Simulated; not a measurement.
# Cs: 7 runs along one coordinate

System: Cs (1 atom in the cell).
Method: Kohn-Sham DFT of a periodic cell, LDA, all-electron LAPW, scalar-relativistic, no spin polarisation.

The 7 runs differ only in the geometry, by an even scaling of the cell at fixed fractional positions. The structure derives from a Materials Project entry.

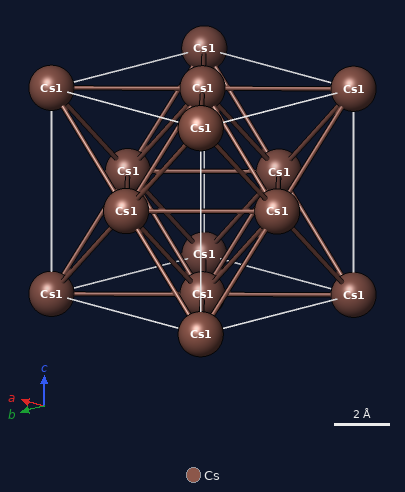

Figure 1. The structure of run 4 (ball-and-stick view of the cell 4 times as large as that of the calculation, set on its symmetry axes, seen at an oblique angle; atoms are numbered from 1 in the order of the input). An atom can appear more than once, as a periodic image.

### Input of run 4
```yaml
crystal:
  lattice:
    - [0.0, 3.94833574, 3.94833574]
    - [3.94833574, 0.0, 3.94833574]
    - [3.94833574, 3.94833574, 0.0]
  atoms:
    - { symbol: Cs, position: [0.0, 0.0, 0.0] }
kpoints:
  mp_grid: { grid: [6, 6, 6] }
scf:
  occupations: { method: fermi_dirac, width: 0.05 }
hamiltonian:
  xc: lda
  pseudopotentials: { kind: all_electron, lapw: { basis_error: 0.001 } }
output:
  forces: true
  stress: true
  eigenvalues: true
```

Command:
```bash
dft run input.yaml --threads 1 --pin off --max-ram 3072MiB --backend cpu --events-out ev --progress --plain --runs-dir out
```

Run 2 differs from it as follows:
```diff
-    - [0.0, 3.94833574, 3.94833574]
-    - [3.94833574, 0.0, 3.94833574]
-    - [3.94833574, 3.94833574, 0.0]
+    - [0.0, 3.8949733102, 3.8949733102]
+    - [3.8949733102, 0.0, 3.8949733102]
+    - [3.8949733102, 3.8949733102, 0.0]
```

### Results, with one run withheld

```csv
run,volume per atom (Å³),"free energy per atom, from the lowest run given (meV)",pressure (GPa)
1,115.718,0.00,−0.31
2,118.180,?,?
3,120.642,10.37,−0.36
4,123.104,16.07,−0.38
5,125.566,22.11,−0.40
6,128.028,28.39,−0.42
7,130.490,34.92,−0.43
```

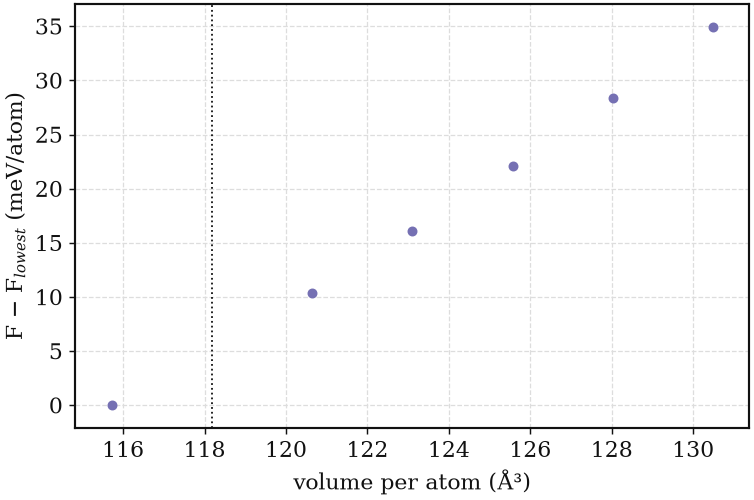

Figure 2. Free energy per atom of the runs given; the dotted line marks run 2.

Estimate the energy of run 2 from the others.

A cubic polynomial in V^(−2/3) (the Birch–Murnaghan form), fitted to the 6 runs given, misses them by at most 0.01 meV per atom. With x = V^(−2/3) − 0.04027 Å⁻², it reads F = 17.621 − 11144 x + 8.6169e+05 x² − 3.4195e+06 x³ (meV per atom). At run 2 it gives 4.99 meV per atom, and the run itself gives 4.98. The slope of the fit gives a pressure −dF/dV of −0.34 GPa there, and the run prints −0.34 GPa. The fit has no minimum inside this range.

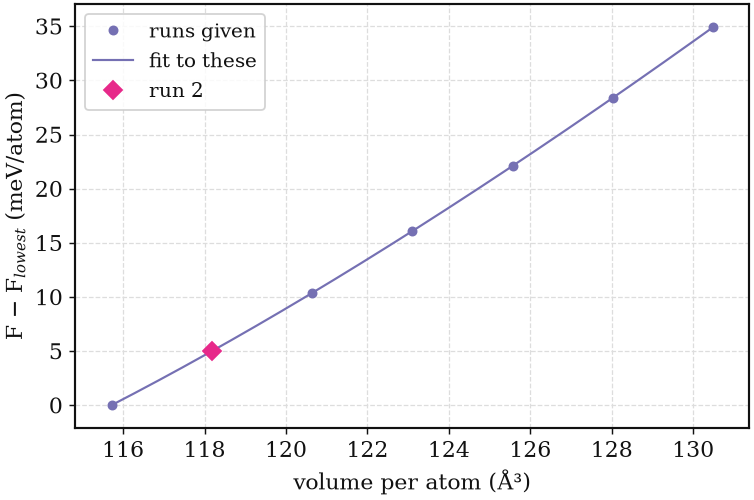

Figure 3. The fit and the withheld run.

### Output, shortened to warnings, some set-up lines, iterations and results (run 2)
```
Basis set: ecut = 40.431094482349444 eV, 65 PW (Γ), exchange–correlation at level 2
Symmetry: 48 space group operations
k-points: 16 of 216
Initial density: superposition of atomic densities (chi_scale 0.1, normalization cell)
[...]
SCF iter   1: F=—  HF=-211719.800083 eV  |F-HF|=—  |Δ(HF+E_count)|=         —  Δρ=6.17e-4  dr2=1.13e-3  ethr=5.90e-6  ⟨swp⟩=4.8  Hψ=1608  notcnv=0
SCF iter   2: F=—  HF=-211719.800110 eV  |F-HF|=—  |Δ(HF+E_count)|=   2.73e-5  Δρ=1.88e-4  dr2=1.00e-4  ethr=5.28e-7  ⟨swp⟩=2.0  Hψ=1189  notcnv=0
SCF iter   3: F=—  HF=-211719.799852 eV  |F-HF|=—  |Δ(HF+E_count)|=   2.58e-4  Δρ=1.23e-4  dr2=4.77e-5  ethr=5.28e-7  ⟨swp⟩=2.8  Hψ=746  notcnv=0
SCF iter   4: F=—  HF=-211719.799802 eV  |F-HF|=—  |Δ(HF+E_count)|=   4.96e-5  Δρ=5.97e-5  dr2=1.23e-5  ethr=2.51e-7  ⟨swp⟩=2.8  Hψ=746  notcnv=0
SCF iter   5: F=—  HF=-211719.799798 eV  |F-HF|=—  |Δ(HF+E_count)|=   4.25e-6  Δρ=2.24e-5  dr2=1.94e-6  ethr=6.49e-8  ⟨swp⟩=2.8  Hψ=745  notcnv=0
SCF iter   6: F=-211719.799799 eV  HF=-211719.799799 eV  |F-HF|=7.51e-8  |Δ(HF+E_count)|=   1.01e-6  Δρ=4.98e-6  dr2=8.99e-8  ethr=1.02e-8  ⟨swp⟩=2.8  Hψ=746  notcnv=0
SCF 1 converged in 6 iterations: F = -211719.799799 eV  dr2 = 8.99e-8
SCF converged after 6 iterations
Free energy (F): -211719.799799 eV
Harris-Foulkes:  -211719.799799 eV  (|F-HF|=7.51e-8)
Internal energy: -211719.785041 eV  (E = F + TS)
E sigma→0 (E₀):  -211719.792420 eV
Entropy (-TS):   -0.014758 eV (-14.758 meV/atom)
Fermi energy:    2.922110 eV
--- Per-component energies (eV) ---
  E_band       = -768.513583
  E_kinetic    = 225016.410839
  E_xc         = -5071.945397
  E_electrostatic = -431664.250483  (all electrons and nuclei)
  E_smearing   = -0.014758  (= −TS)
  E_closure    = 0.000000  (closes the sum)
  E_atoms      = -211718.842150  (free atoms, spherical and without spin; not in F)
  Σ components = -211719.799799   (vs F -211719.799799, Δ=0.00e0)
  Basis errors (estimates in eV, not in F): energy 2.1e-4 per atom: plane waves 2.1e-4 (1.1e-4 summed), levels above the bands 5.5e-30, relativity 3.5e-9, radial functions 3.1e-6, core shells 6.5e-10; eigenvalues (radial functions only) 2.1e-6; not estimated: angular momenta, meshes, grids; target …
--- Forces (eV/Å), atoms counted from 1 ---
  atom   1  Cs    -0.00000000     0.00000000     0.00000000
  max |Σ_I F_I| component: 4.62e-33 eV/Å
--- Stress (GPa, compression-positive) ---
       -0.336766      -0.000000      -0.000000
       -0.000000      -0.336766      -0.000000
       -0.000000      -0.000000      -0.336766
  P = ⅓ Tr σ = -0.3368 GPa (-3.368 kbar)
```

Cost: 7 timed runs behind this (LDA single point) took 1.1 to 1.2 s of wall time each (median 1.2 s), on one thread of Arm Neoverse V1. The hosts were shared, and the program was a development build.
